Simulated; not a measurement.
## SiO2 (P4_2/mnm): V_O, q = +2

How does the lattice of SiO2 (P4_2/mnm) respond to V_O at charge +2, and which states lie at the filling edge? The model is a cell of 96 host atoms with 1 O taken out.

Main program and level: unnamed code; plane-wave PAW DFT, r2SCAN and PBEsol; relaxation and single points of a defect supercell at fixed charge in a uniform background.

## (1) The structure

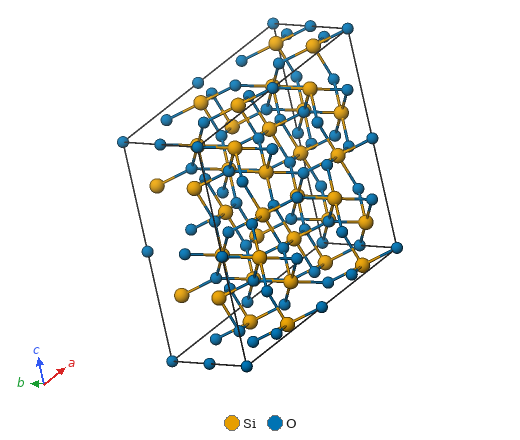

The starting structure, seen slightly off an axis (silicon orange, oxygen blue). Bonds to atoms that aren't drawn are left out. Some periodic images of atoms are drawn too.

The cell holds 95 atoms: 32 Si and 63 O. Its edges and angles: a = 9.926 Å, b = 9.926 Å, c = 11.836 Å, α = 53.4°, β = 53.4°, γ = 73.2°. It derives from SiO2 (space group P4_2/mnm). Nearest the centre at fractional (0.528, 0.722, 0.375): Si74 at 1.76 Å, Si84 at 1.76 Å, Si28 at 1.81 Å, O82 at 2.30 Å, O78 at 2.53 Å, O80 at 2.53 Å, O88 at 2.53 Å, O79 at 2.53 Å. The cell carries charge +2.

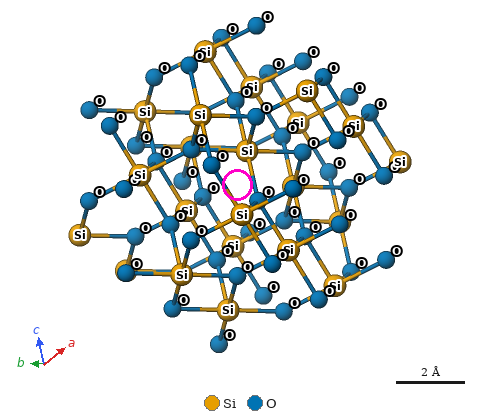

The atoms within 5 Å of the centre. A ring marks the centre wherever it is empty.

Known beforehand: the electronic dielectric constant, (3.41, 3.41, 3.58), and the static one, (11.60, 11.60, 9.01), computed on the host (DFPT, PBEsol, on the r2SCAN cell), and a cell off the functional's own equilibrium shifts the ionic part.

The cell's shortest repeat is 9.9 Å.

## (2) Relaxing the atoms, r2SCAN

Each atom starts 0.05 Å or so off its site in a random direction: a symmetric start keeps its symmetry, and would miss off-centre moves and Jahn–Teller distortions. Forces are taken at one point at (¼, ¼, ¼). The cell holds 2 electrons fewer than the neutral one, with a uniform background that keeps it neutral on the whole.

qp2.relax/input.yaml reads:

```yaml
crystal:
  lattice:
    - [0.0, 8.36959071, 5.3368095]
    - [8.36959071, 0.0, 5.3368095]
    - [8.36959071, 8.36959071, 0.0]
  atoms:
    - { symbol: Si, position: [0.0, 0.0, 0.0] }
    - { symbol: Si, position: [0.25, 0.25, 0.25] }
[... 1 atom line left out ...]
    - { symbol: Si, position: [0.375, 0.375, 0.375] }
[... 6 atom lines left out ...]
    - { symbol: O, position: [0.22194833, 0.02805167, 0.375] }
[... 2 atom lines left out ...]
    - { symbol: Si, position: [0.25, 0.25, 0.75] }
[... 1 atom line left out ...]
    - { symbol: Si, position: [0.375, 0.375, 0.875] }
[... 5 atom lines left out ...]
    - { symbol: O, position: [0.27805167, 0.47194833, 0.625] }
[... 1 atom line left out ...]
    - { symbol: O, position: [0.47194833, 0.27805167, 0.625] }
[... 1 atom line left out ...]
    - { symbol: Si, position: [0.25, 0.75, 0.25] }
[... 1 atom line left out ...]
    - { symbol: Si, position: [0.375, 0.875, 0.375] }
    - { symbol: O, position: [0.0, 0.5, 0.15305167] }
    - { symbol: O, position: [0.25, 0.75, 0.40305167] }
    - { symbol: O, position: [0.0, 0.5, 0.34694833] }
[... 2 atom lines left out ...]
    - { symbol: O, position: [0.27805167, 0.97194833, 0.125] }
    - { symbol: O, position: [0.22194833, 0.52805167, 0.375] }
    - { symbol: O, position: [0.47194833, 0.77805167, 0.125] }
[... 1 atom line left out ...]
    - { symbol: Si, position: [0.25, 0.75, 0.75] }
    - { symbol: Si, position: [0.125, 0.625, 0.625] }
[... 4 atom lines left out ...]
    - { symbol: O, position: [0.25, 0.75, 0.59694833] }
[... 1 atom line left out ...]
    - { symbol: O, position: [0.27805167, 0.97194833, 0.625] }
    - { symbol: O, position: [0.22194833, 0.52805167, 0.875] }
    - { symbol: O, position: [0.47194833, 0.77805167, 0.625] }
    - { symbol: Si, position: [0.5, 0.0, 0.0] }
[... 1 atom line left out ...]
    - { symbol: Si, position: [0.625, 0.125, 0.125] }
    - { symbol: Si, position: [0.875, 0.375, 0.375] }
    - { symbol: O, position: [0.5, 0.0, 0.15305167] }
[... 1 atom line left out ...]
    - { symbol: O, position: [0.5, 0.0, 0.34694833] }
[... 2 atom lines left out ...]
    - { symbol: O, position: [0.77805167, 0.47194833, 0.125] }
    - { symbol: O, position: [0.72194833, 0.02805167, 0.375] }
[... 1 atom line left out ...]
    - { symbol: Si, position: [0.5, 0.0, 0.5] }
[... 6 atom lines left out ...]
    - { symbol: O, position: [0.75, 0.25, 0.59694833] }
[... 1 atom line left out ...]
    - { symbol: O, position: [0.77805167, 0.47194833, 0.625] }
    - { symbol: O, position: [0.72194833, 0.02805167, 0.875] }
[... 2 atom lines left out ...]
    - { symbol: Si, position: [0.75, 0.75, 0.25] }
    - { symbol: Si, position: [0.625, 0.625, 0.125] }
    - { symbol: Si, position: [0.875, 0.875, 0.375] }
[... 1 atom line left out ...]
    - { symbol: O, position: [0.75, 0.75, 0.40305167] }
    - { symbol: O, position: [0.5, 0.5, 0.34694833] }
    - { symbol: O, position: [0.75, 0.75, 0.09694833] }
    - { symbol: O, position: [0.77805167, 0.97194833, 0.125] }
    - { symbol: O, position: [0.72194833, 0.52805167, 0.375] }
    - { symbol: O, position: [0.97194833, 0.77805167, 0.125] }
    - { symbol: Si, position: [0.5, 0.5, 0.5] }
[... 1 atom line left out ...]
    - { symbol: Si, position: [0.625, 0.625, 0.625] }
    - { symbol: Si, position: [0.875, 0.875, 0.875] }
    - { symbol: O, position: [0.5, 0.5, 0.65305167] }
[... 6 atom lines left out ...]
    - { symbol: O, position: [0.97194833, 0.77805167, 0.625] }
  host:
    repeats: [2, 2, 2]
    atoms:
      - { symbol: Si, position: [0.0, 0.0, 0.0] }
      - { symbol: Si, position: [0.5, 0.5, 0.5] }
      # ... 10 more atoms of the perfect host
total_charge: 2
basis:
  ecutwfc: 500
  xc_grid: 2
hamiltonian:
  xc: r2scan
  pseudopotentials: { kind: paw, paw: { folder: soft_1 } }
kpoints:
  mp_grid: { grid: [1, 1, 1], shift: [0.25, 0.25, 0.25] }
scf:
  occupations: { method: fixed }
  max_iter: 60
output:
  forces: true
  charged_corrections:
    epsilon: [3.41, 3.41, 3.58]
    static_epsilon: [11.6, 11.6, 9.01]
    defect_position: [0.528052, 0.721948, 0.375]
relax:
  f_tol: 0.02
  max_steps: 80
  random_displacement: { amplitude: 0.05, seed: 8899 }
checkpoint:
  write: "../qp2.relax.run"
  compress: false
  write_wavefunctions: true
  write_every: 100000
```

The run is started by

```
$ dft run input.yaml --threads 8 --pin off --max-ram 22609MiB --backend cpu --events-out ev --progress --plain --runs-dir out
```

Numbers of over 12 decimals in the logs are rounded to 6 here.

The program printed:

```text
[... repeated set-up lines and file paths are left out, and long positions are rounded to six places ...]
Engine: dft, aarch64-unknown-linux-gnu
Pseudopotentials: kind: paw
Pseudopotential: Si, paw, valence charge 4, recommended cutoff 500 eV (meta_gga), soft_1/Si.paw
Pseudopotential: O, paw, valence charge 6, recommended cutoff 500 eV (meta_gga), soft_1/O.paw
Functional definition: r2SCAN
  parameter k0 = 0.174
  parameter k1 = 0.065
  parameter a1 = 4.9479
  exchange = r2scan_x(k0 = k0, k1 = k1, a1 = a1)
  correlation = r2scan_c
Crystal: 95 atoms, lattice volume = 747.688 Å³
Basis set: ecut = 500 eV, 18959 PW (Γ), exchange–correlation on 150×150×180 points (8 copies of the dense FFT grid, shifted against one another)
Bands: 347, of which v1, the nominal top of the filled ones, is band 252 counted from 1 (251 counted from 0)
Symmetry: 1 space group operations
k-points: 1
Non-local potential: Si, projectors of the file, l = 0: 2, l = 1: 2, l = 2: 1
Non-local potential: O, projectors of the file, l = 0: 2, l = 1: 2, l = 2: 1
PAW form: soft (Blöchl's): semilocal exchange-correlation on the pseudo side does not see the compensation charge
PAW frozen core: Si, regenerated for the run's functional (the file was generated under x = pbe(κ = 0.804, μ = 0.219515), c = pbe(β = 0.066725))
PAW frozen core: O, regenerated for the run's functional (the file was generated under x = pbe(κ = 0.804, μ = 0.219515), c = pbe(β = 0.066725))
PAW one-centre angular grid: Si, 302 points (default); XC on 160 Gauss nodes
PAW one-centre angular grid: O, 302 points (default); XC on 160 Gauss nodes
Initial density: superposition of atomic densities (chi_scale 0.1, normalization cell, long waves kept (reshape's long-wave potential 0.18 eV rms))
Initial wavefunctions: pseudopotential atomic-orbital guess
Functional: x = r2scan, c = r2scan; τ floored in thin density (d = 2e-4 eV/Å³)
SCF iter   1: F=—  HF=-56419.193579 eV  |F-HF|=—  |Δ(HF+E_count)|=         —  Δρ=1.55e-1  dr2=1.56e2  dr2_τ=1.83e1  ethr=3.10e-3  ⟨swp⟩=5.0  Hψ=1125  notcnv=0  defer=91
preconditioner: auto → Resta (q_TF=auto, 2.555 Å⁻¹)  ε∞=3.1  [insulator: Δε(μ)=2.803 eV  Ē_g=20.836 eV  n_scr=200 (ndim 8)  ℏωp=30.5 eV  f_vac=0.000  ε∞_Penn≈3.1]
SCF iter   2: F=—  HF=-56389.865348 eV  |F-HF|=—  |Δ(HF+E_count)|=    2.93e1  Δρ=5.18e-2  dr2=1.05e1  dr2_τ=2.76e0  ethr=3.10e-3  ⟨swp⟩=4.0  Hψ=803  notcnv=0  defer=92
SCF iter   3: F=—  HF=-56394.057354 eV  |F-HF|=—  |Δ(HF+E_count)|=    4.19e0  Δρ=2.83e-2  dr2=6.99e0  dr2_τ=2.24e-1  ethr=2.07e-3  ⟨swp⟩=3.0  Hψ=448  notcnv=0  defer=92
SCF iter   4: F=—  HF=-56395.736987 eV  |F-HF|=—  |Δ(HF+E_count)|=    1.68e0  Δρ=1.99e-2  dr2=6.92e0  dr2_τ=1.67e-1  ethr=1.39e-3  ⟨swp⟩=4.0  Hψ=546  notcnv=0  defer=92
SCF iter   5: F=—  HF=-56394.915349 eV  |F-HF|=—  |Δ(HF+E_count)|=   8.22e-1  Δρ=1.11e-2  dr2=3.51e0  dr2_τ=2.51e-2  ethr=1.37e-3  ⟨swp⟩=3.0  Hψ=260  notcnv=0  defer=93
SCF iter   6: F=—  HF=-56394.427592 eV  |F-HF|=—  |Δ(HF+E_count)|=   4.88e-1  Δρ=7.80e-3  dr2=1.62e0  dr2_τ=1.48e-2  ethr=6.96e-4  ⟨swp⟩=3.0  Hψ=259  notcnv=0  defer=93
SCF iter   7: F=—  HF=-56394.292748 eV  |F-HF|=—  |Δ(HF+E_count)|=   1.35e-1  Δρ=6.52e-3  dr2=1.10e0  dr2_τ=1.07e-2  ethr=3.22e-4  ⟨swp⟩=3.0  Hψ=360  notcnv=0  defer=93
SCF iter   8: F=—  HF=-56394.262634 eV  |F-HF|=—  |Δ(HF+E_count)|=   3.01e-2  Δρ=1.20e-3  dr2=2.84e-2  dr2_τ=2.01e-3  ethr=2.19e-4  ⟨swp⟩=2.0  Hψ=257  notcnv=0  defer=93
SCF iter   9: F=—  HF=-56394.263173 eV  |F-HF|=—  |Δ(HF+E_count)|=   5.40e-4  Δρ=4.53e-4  dr2=1.49e-3  dr2_τ=8.81e-5  ethr=5.63e-6  ⟨swp⟩=3.0  Hψ=447  notcnv=0  defer=93
SCF iter  10: F=—  HF=-56394.263729 eV  |F-HF|=—  |Δ(HF+E_count)|=   5.56e-4  Δρ=3.93e-4  dr2=3.55e-3  dr2_τ=3.63e-5  ethr=2.95e-7  ⟨swp⟩=2.0  Hψ=445  notcnv=0  defer=93
SCF iter  11: F=—  HF=-56394.263802 eV  |F-HF|=—  |Δ(HF+E_count)|=   7.27e-5  Δρ=5.12e-4  dr2=6.83e-3  dr2_τ=3.51e-5  ethr=2.95e-7  ⟨swp⟩=1.0  Hψ=256  notcnv=0  defer=93
SCF iter  12: F=—  HF=-56394.263638 eV  |F-HF|=—  |Δ(HF+E_count)|=   1.64e-4  Δρ=2.07e-4  dr2=1.21e-3  dr2_τ=1.72e-5  ethr=2.95e-7  ⟨swp⟩=1.0  Hψ=256  notcnv=0  defer=93
SCF iter  13: F=-56394.263606 eV  HF=-56394.263605 eV  |F-HF|=1.53e-6  |Δ(HF+E_count)|=   3.35e-5  Δρ=1.47e-5  dr2=1.58e-6  dr2_τ=1.21e-6  ethr=1.98e-9  ⟨swp⟩=4.0  Hψ=1046  notcnv=0
SCF 1 converged in 13 iterations: F = -56394.263606 eV  dr2 = 1.58e-6
  greatest PAW one-centre occupation: 0.871 electrons in one spin orbital (limit 2), on the O atom at site 81 (counted from 0), in its partial waves of l = 0
relax step   1: F+E_penalty+E_count = -56394.26360611 eV  Δ(F+E_penalty+E_count) = +0.000e0 eV  max|allowed force component| = 4.438e0 eV/Å  Δτ_max = 0.0000 Å  (13 SCF iters, dr2 threshold 1.00e-5 eV, accepted)
[... the SCF cycles and remarks between the steps are left out from here to the last step ...]
relax step   2: F+E_penalty+E_count = -56397.51427984 eV  Δ(F+E_penalty+E_count) = -3.251e0 eV  max|allowed force component| = 4.752e0 eV/Å  Δτ_max = 0.0825 Å  (6 SCF iters, dr2 threshold 1.00e-4 eV, accepted)
relax step   3: F+E_penalty+E_count = -56400.05856280 eV  Δ(F+E_penalty+E_count) = -2.544e0 eV  max|allowed force component| = 3.424e0 eV/Å  Δτ_max = 0.1986 Å  (6 SCF iters, dr2 threshold 1.00e-4 eV, accepted)
relax step   4: F+E_penalty+E_count = -56400.57032247 eV  Δ(F+E_penalty+E_count) = -5.118e-1 eV  max|allowed force component| = 6.399e-1 eV/Å  Δτ_max = 0.0523 Å  (5 SCF iters, dr2 threshold 1.00e-4 eV, accepted)
relax step   5: F+E_penalty+E_count = -56400.63551451 eV  Δ(F+E_penalty+E_count) = -6.519e-2 eV  max|allowed force component| = 1.370e0 eV/Å  Δτ_max = 0.2000 Å  (6 SCF iters, dr2 threshold 2.56e-5 eV, accepted)
relax step   6: F+E_penalty+E_count = -56400.71355776 eV  Δ(F+E_penalty+E_count) = -7.804e-2 eV  max|allowed force component| = 1.828e-1 eV/Å  Δτ_max = 0.1485 Å  (6 SCF iters, dr2 threshold 1.00e-4 eV, accepted)
relax step   7: F+E_penalty+E_count = -56400.72539110 eV  Δ(F+E_penalty+E_count) = -1.183e-2 eV  max|allowed force component| = 1.332e-1 eV/Å  Δτ_max = 0.0659 Å  (6 SCF iters, dr2 threshold 2.09e-6 eV, accepted)
relax step   8: F+E_penalty+E_count = -56400.72708135 eV  Δ(F+E_penalty+E_count) = -1.690e-3 eV  max|allowed force component| = 8.195e-3 eV/Å  Δτ_max = 0.0039 Å  (5 SCF iters, dr2 threshold 1.11e-6 eV, accepted)
iter 1 solved again at ethr=3.45e-11 eV; its pass at ethr=3.10e-3 eV (dr2=1.74e-7 eV) is discarded
SCF iter   1: F=—  HF=-56400.727081 eV  |F-HF|=—  |Δ(HF+E_count)|=         —  Δρ=5.73e-6  dr2=1.74e-7  dr2_τ=3.56e-8  ethr=3.45e-11  ⟨swp⟩=1.0  Hψ=780  notcnv=0  defer=91
SCF iter   2: F=-56400.727081 eV  HF=-56400.727081 eV  |F-HF|=1.95e-9  |Δ(HF+E_count)|=   4.23e-9  Δρ=2.26e-6  dr2=3.15e-8  dr2_τ=2.98e-9  ethr=1.98e-11  ⟨swp⟩=2.0  Hψ=1109  notcnv=0
SCF 9 converged in 2 iterations: F = -56400.727081 eV  dr2 = 3.15e-8
relax step   9: F+E_penalty+E_count = -56400.72708142 eV  Δ(F+E_penalty+E_count) = -6.543e-8 eV  max|allowed force component| = 8.072e-3 eV/Å  Δτ_max = 0.0000 Å  (2 SCF iters, accepted)
NSCF: frozen V_eff on 1 k-points
the band table was solved once a step of the walk had ended and its energy, with any forces and stress, was formed, with the checks that follow a solve (1751 applications of the Hamiltonian). They found nothing against the state; [...]
iter 1 solved again at ethr=6.25e-12 eV; its pass at ethr=3.10e-3 eV (dr2=3.15e-8 eV) is discarded
SCF iter   1: F=—  HF=-56400.727081 eV  |F-HF|=—  |Δ(HF+E_count)|=         —  Δρ=2.26e-6  dr2=3.15e-8  dr2_τ=2.97e-9  ethr=6.25e-12  ⟨swp⟩=1.0  Hψ=966  notcnv=0
SCF iter   2: F=-56400.727081 eV  HF=-56400.727081 eV  |F-HF|=2.67e-9  |Δ(HF+E_count)|=   2.99e-9  Δρ=1.29e-6  dr2=1.11e-8  dr2_τ=4.59e-10  ethr=6.25e-12  ⟨swp⟩=3.0  Hψ=775  notcnv=0
SCF 10 converged in 2 iterations: F = -56400.727081 eV  dr2 = 1.11e-8
NSCF: frozen V_eff on 1 k-points
the band table was solved once a step of the walk had ended and its energy, with any forces and stress, was formed, with the checks that follow a solve (1120 applications of the Hamiltonian). They found nothing against the state; [...]
SCF converged after 2 iterations
Free energy (F): -56400.727081 eV
Harris-Foulkes:  -56400.727081 eV  (|F-HF|=2.67e-9)
Internal energy: -56400.727081 eV  (E = F + TS)
E sigma→0 (E₀):  -56400.727081 eV
Fermi energy:    9.825287 eV
--- Per-component energies (eV) ---
  E_band       = 581.871420
  E_kinetic    = 12484.025577
  E_local      = -19584.649978  (includes V_loc(G=0)·N_el)
  E_nonlocal   = 3869.698085
  E_hartree    = 7258.876396
  E_xc         = -6258.681222
  E_vxc        = -8222.305196  (∫ρ·V_xc dr)
  E_paw        = -27030.002415  (= ΣΔE_a)
  E_vpaw       = -2972.009510  (= ΣTr[D̂ρ^β])
  E_aug_tail   = 0.019578  (compensation charges beyond the density's cutoff)
  E_vtau       = 489.340285  (kinetic-family band-sum trace: ∫τ·v_τ [+ j·A + Jᵃ·Aᵃ] dr)
  E_ewald      = -27135.554951
  E_core_change = -4.458150  (= ΣΔE_core)
  E_smearing   = -0.000000  (= −TS)
  E_closure    = -0.000000  (closes the sum)
  E_deformation_potential = 38.146394  (in the stress; not in F)
  Σ components = -56400.727081   (vs F -56400.727081, Δ=0.00e0)
--- Forces (eV/Å), atoms counted from 1 ---
  atom   1  Si     0.00007740    -0.00054379     0.00089161
  atom   2  Si    -0.00047812     0.00121091     0.00038180
  [... 25 atoms left out ...]
  atom  28  Si    -0.00170291     0.00157155    -0.00035533
  [... 24 atoms left out ...]
  atom  53  O     -0.00047822     0.00158668     0.00060006
  [... 1 atom left out ...]
  atom  55  O     -0.00167471     0.00100541     0.00059341
  [... 18 atoms left out ...]
  atom  74  Si     0.00049908    -0.00075458     0.00797676
  [... 3 atoms left out ...]
  atom  78  O     -0.00112202    -0.00438822    -0.00105506
  atom  79  O      0.00463976     0.00080221     0.00142240
  atom  80  O      0.00410257     0.00122817    -0.00071430
  [... 1 atom left out ...]
  atom  82  O     -0.00351366     0.00302344    -0.00046790
  [... 1 atom left out ...]
  atom  84  Si     0.00082809     0.00001974    -0.00796555
  [... 3 atoms left out ...]
  atom  88  O     -0.00104944    -0.00418342     0.00129251
  [... 7 atoms left out ...]
  max |Σ_I F_I| component: 7.15e-3 eV/Å
--- Charged-cell corrections in eV (Makov–Payne, q = +2.000 e, ε = [11.600, 11.600, 9.010]) ---
  F (periodic)     = -56400.727081  (uncorrected; the corrections below are reported, never added to it)
  E_corr1          = +0.859523  (monopole, q²α_M/2ε̄L, of the cell on which ε is isotropic)
  F Makov-Payne    = -56399.867558  (F + E_corr1; no measured alignment; for a localised charge, not one spread in a band: unchecked)
  no potential alignment in this run, which stands beside a crystal: run the host's input off dft write-host-input, and read the two finished runs by dft place-levels (neither reads a slab, a wire or a sheet, whose cell leaves a vacuum)
--- Band table (eV) ---
  k-point 0: bands = ["-13.4700", "-12.8732", "-12.6908", "-12.5020", [... 339 left out ...] "23.6961", "23.7244", "23.7907", "23.8530"]
--- Relaxed structure (9 steps of the walk, 9 accepted, 0 SCFs on fresh bases) ---
  F+E_penalty+E_count = -56400.72708142 eV   max|allowed force component| = 8.072e-3 eV/Å
  atoms:
    - { symbol: Si, position: [0.003986, 0.003782, -0.003791] }
    - { symbol: Si, position: [0.250486, 0.254864, 0.247398] }
    [... 25 atoms left out ...]
    - { symbol: Si, position: [0.353897, 0.895902, 0.375183] }
    [... 24 atoms left out ...]
    - { symbol: O, position: [0.500102, -0.009301, 0.159860] }
    [... 1 atom left out ...]
    - { symbol: O, position: [0.500028, -0.009169, 0.349411] }
    [... 18 atoms left out ...]
    - { symbol: Si, position: [0.775210, 0.754193, 0.235365] }
    [... 3 atoms left out ...]
    - { symbol: O, position: [0.747477, 0.753457, 0.399458] }
    - { symbol: O, position: [0.496353, 0.502318, 0.350905] }
    - { symbol: O, position: [0.747600, 0.753362, 0.099808] }
    [... 1 atom left out ...]
    - { symbol: O, position: [0.695863, 0.553943, 0.375182] }
    [... 1 atom left out ...]
    - { symbol: Si, position: [0.495616, 0.474578, 0.514999] }
    [... 3 atoms left out ...]
    - { symbol: O, position: [0.496443, 0.502196, 0.650557] }
    [... 7 atoms left out ...]
```

Wall time 1.7 min (8 threads of Arm Neoverse V2, shared host); peak memory 2.4 GiB; 13 min of CPU time.

The steps of the relaxation:

| step | energy less that of the first step (eV) | largest force component (eV/Å) |
| --- | --- | --- |
| 1 | 0.0000 | 4.4377 |
| 2 | -3.2507 | 4.7522 |
| 3 | -5.7950 | 3.4242 |
| 4 | -6.3067 | 0.6399 |
| 5 | -6.3719 | 1.3696 |
| 6 | -6.4500 | 0.1828 |
| 7 | -6.4618 | 0.1332 |
| 8 | -6.4635 | 0.0082 |
| 9 | -6.4635 | 0.0081 |

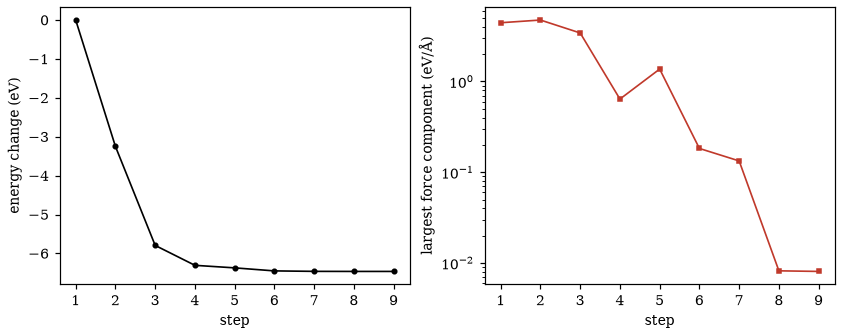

Energy and largest force along the relaxation.

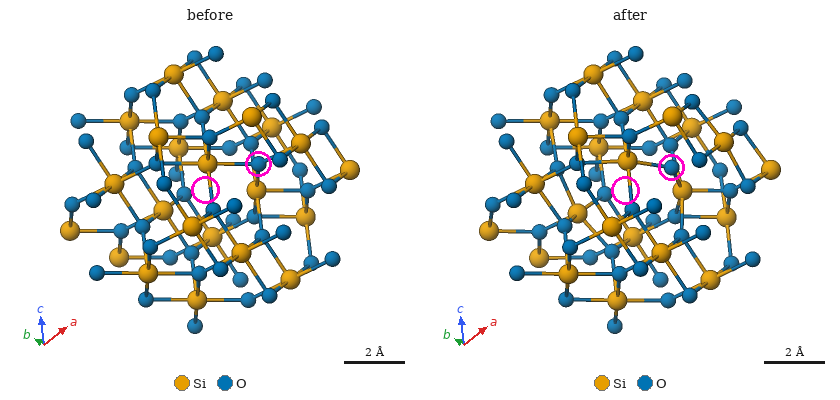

Before and after: the atoms that start within 5 Å of the centre. O82, which moves most, is ringed if it is among them. A ring with no atom in it marks the empty centre.

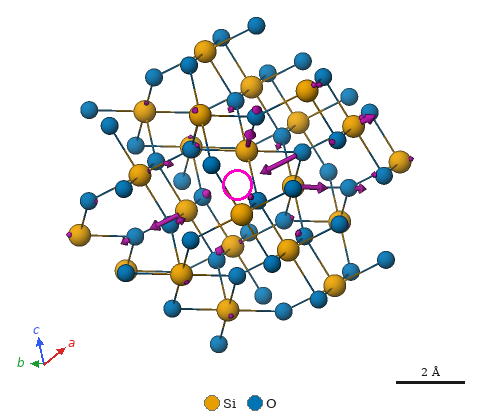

Displacements in the relaxation from the typed sites near the centre, exaggerated, the mean shift taken out; the longest in the cell stands for 0.31 Å. A ring marks the centre wherever it is empty.

The atoms that moved most (Å, from the sites as typed, ahead of the random displacement, the mean shift of all atoms taken out):

| atom | dx | dy | dz | length |
| --- | --- | --- | --- | --- |
| O82 | 0.216 | -0.216 | 0.000 | 0.306 |
| Si28 | 0.174 | -0.174 | 0.000 | 0.247 |
| Si84 | -0.089 | 0.089 | -0.158 | 0.202 |
| Si74 | -0.089 | 0.089 | 0.158 | 0.202 |
| Si52 | -0.090 | 0.090 | 0.000 | 0.127 |
| O24 | -0.037 | 0.036 | -0.071 | 0.088 |
| O83 | -0.036 | 0.037 | 0.071 | 0.088 |
| O44 | -0.059 | 0.023 | 0.048 | 0.079 |

The largest force component ends at 0.0081 eV/Å, within the tolerance of 0.02 eV/Å. The energy fell by 6.46 eV, counted from the randomly displaced start.

The atoms nearest to the centre after the run:

| atom | distance (Å) |
| --- | --- |
| Si74 | 1.960 |
| Si84 | 1.962 |
| O82 | 1.987 |
| Si28 | 2.060 |
| O53 | 2.448 |
| O55 | 2.450 |
| O30 | 2.450 |
| O44 | 2.450 |
| O80 | 2.485 |
| O79 | 2.486 |
| O78 | 2.486 |
| O88 | 2.487 |

(Part 1 of 2 ends here.)

[Logs are printed without paths, hosts, clocks, repeated set-up lines and the standing remarks that a program may print on its own settings, such as how far it seeks lower states.]

[Hosts, paths, dates, database ids (printed as entryN), source tags and the programs' standing remarks are cut or masked in the printed files.]

[A defect's name tells the site on which it was built; relaxed atoms can leave that site.]

[For some hosts the program warned that the k-mesh of the response run may be too coarse for force constants and the static dielectric constant; such warnings are not shown here.]
